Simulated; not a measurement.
# MgO: Seebeck coefficient of electrons by PBEsol and r²SCAN

MgO (space group P6̄m2, No. 187), a = 2.909 Å and c = 2.657 Å. The same cell, computed in the unnamed code with PBEsol and r²SCAN; rigid bands, constant relaxation time.

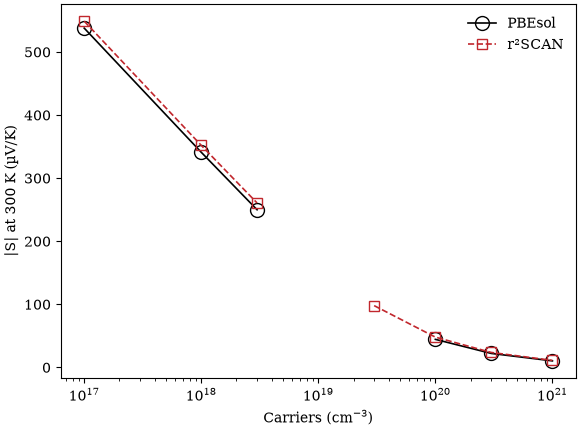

| functional | gap (eV) | |S| at 10²⁰ cm⁻³ (µV/K) |
| --- | --- | --- |
| PBEsol | 3.14 | 44 |
| r²SCAN | 4.02 | 48 |

At 10²⁰ cm⁻³ the functionals agree on |S| of electrons to within 5 µV/K. Points that the mesh of k-points doesn't resolve are missing. MgO normally takes another structure (Fm3̄m).

Measured cost of this study's runs, whether or not they are used above (unnamed code, MgO, 2 atoms), all on 2 threads of Arm Neoverse V2, shared host:

| run | level | k-mesh | cutoff | dense mesh | runs | wall time |
| --- | --- | --- | --- | --- | --- | --- |
| SCF | PBEsol | 9×9×6 | 420 eV | – | 1 | 0.66 s |
| cell relaxation | PBEsol | 9×9×8 | 420 eV | – | 2 | 1.9 to 7.5 s each |
| SCF | PBEsol | 9×9×8 | 420 eV | – | 1 | 0.82 s |
| SCF, dense-mesh levels and bands, from a saved state | PBEsol | 9×9×8 | 420 eV | 18×18×18 | 1 | 4.8 s |
| SCF and states at listed k-points, from a saved state | PBEsol | 9×9×8 | 420 eV | – | 1 | 2.6 s |
| SCF | r2SCAN | 9×9×8 | 500 eV | – | 1 | 2.2 s |
| SCF, dense-mesh levels and bands, from a saved state | r2SCAN | 9×9×8 | 500 eV | 18×18×18 | 1 | 7.9 s |
| SCF and states at listed k-points, from a saved state | r2SCAN | 9×9×8 | 500 eV | – | 1 | 4.2 s |
